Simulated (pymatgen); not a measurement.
# Simulated neutron powder pattern of TbFe₂Ge₂

TbFe₂Ge₂ is tetragonal, space group I4/mmm (No. 139). What is shown is a simulation from the crystal structure: neutrons of 1.225 Å, from 5° to 75°, kinematic theory, B factors of 0.7 to 1.3 Å². Lines under 2 % of the strongest are left out.

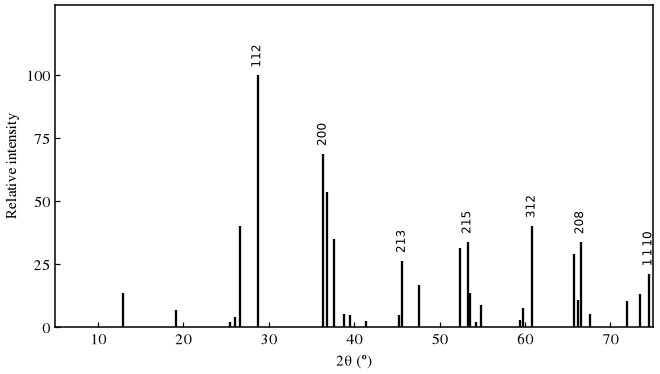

**(200) stands at 36.37° and (002) at 12.94°. What are a and c of this tetragonal cell?** (200) gives a = d√(h² + k²) = 1.962 × 2.000 = 3.92 Å; (002) gives c = 2d = 2 × 5.434 = 10.87 Å.

**Where would the line at 66.51° stand with neutrons of 1.8 Å?** The spacing stays at 1.117 Å, so sin θ = 1.8 / (2 × 1.117) = 0.8057 and 2θ = 107.4°.

**Which spacing of lattice planes gives the strongest line?** d = λ / (2 sin θ) = 1.2250 / (2 × sin 14.350°) = 2.471 Å; the planes are (112).

Measured cost: 1.9 s on 1 thread of Arm Neoverse N1, shared host (pymatgen, neutron powder pattern, TbFe2Ge2).
